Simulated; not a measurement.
TiO

Input

```
crystal:
  lattice:
    - [3.0106571052, 0.0, 0.0]
    - [-1.5053285526, 2.6073055352, 0.0]
    - [0.0, 0.0, 3.2159698151]
  atoms:
    - { symbol: Ti, position: [0.6666666667, 0.3333333333, 0.0] }
    - { symbol: O, position: [0.0, 0.0, 0.5] }
hamiltonian:
  xc: hse06
  pseudopotentials: { kind: paw }
kpoints:
  mp_grid: { grid: [6, 6, 6] }
scf:
  occupations: { method: fermi_dirac, width: 0.05 }
output:
  forces: true
  stress: true
  eigenvalues: true
  write_density: true
  write_potential: true
  elf: true
  volumetric_format: npy
```

Below, planes, directions and counts refer to the conventional cell (a = 3.01 Å, b = 3.01 Å, c = 3.22 Å, α = 90.00°, β = 90.00°, γ = 120.00°).

Space group P-6m2; computed pressure about −41 GPa in this cell.

Level of theory: Kohn-Sham DFT of a periodic cell, HSE06, built-in PAW.

Core electrons are frozen (PAW), and the valence fields are smoothed inside the atomic spheres.

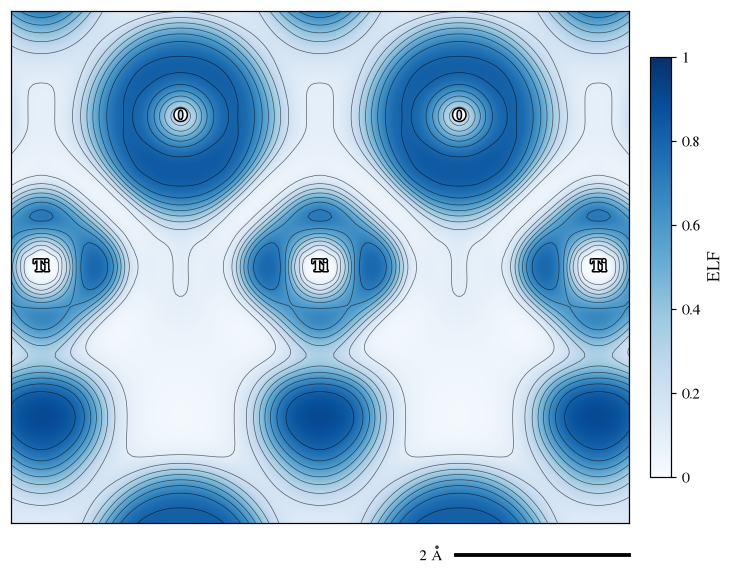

Figure 1. Electron localisation function on the (110) plane of the conventional cell.

What does the map show?

Answer. The plane passes through Ti and O nuclei. Ti–O (2.37 Å): the ELF peaks at about 0.85 in the valence shell of O, 0.6 Å from its nucleus, and is about 0.10 at the midpoint (no localised pair shows between them). The ELF has a maximum of about 0.90 in the space between the atoms, on no atom or two-centre bond. The features right at Ti lie inside the PAW spheres, where the map follows smoothed inner orbitals and isn't to be read closely.

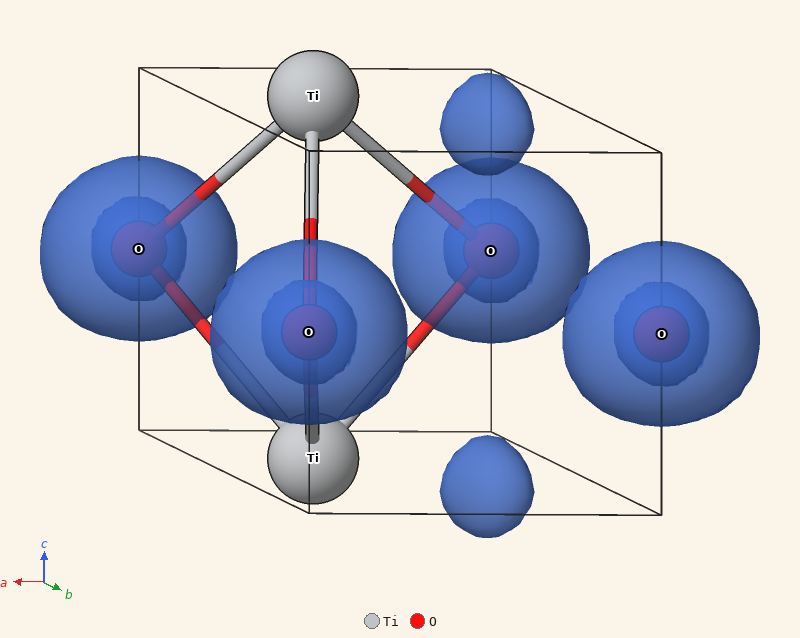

Figure 2. Isosurface of the electron localisation function at 0.75 (blue), seen at an oblique angle. Core shells and regions of very low density are left out. Sticks mark near contacts.

What do the ELF domains correspond to?

Answer. At this value the surface marks out one region wrapped around O (its valence shell) and one pocket between the atoms, centred on no nucleus (multi-centre or interstitial), counted in one cell of 2 atoms. Any copies at cell faces, edges or corners count once.

Metal or insulator at this level of theory?

Answer. It is gapped, with a Kohn–Sham gap of 0.50 eV on the k-point mesh, an upper bound to the gap of this method.

Timing: a run of the HSE06 single point behind this (2 atoms in its input) took 18 s of wall time on one NVIDIA H100 GPU, with 2 threads of AMD EPYC 7R13 (Zen 3). The host was shared, so the time is rough. The program was a development build.
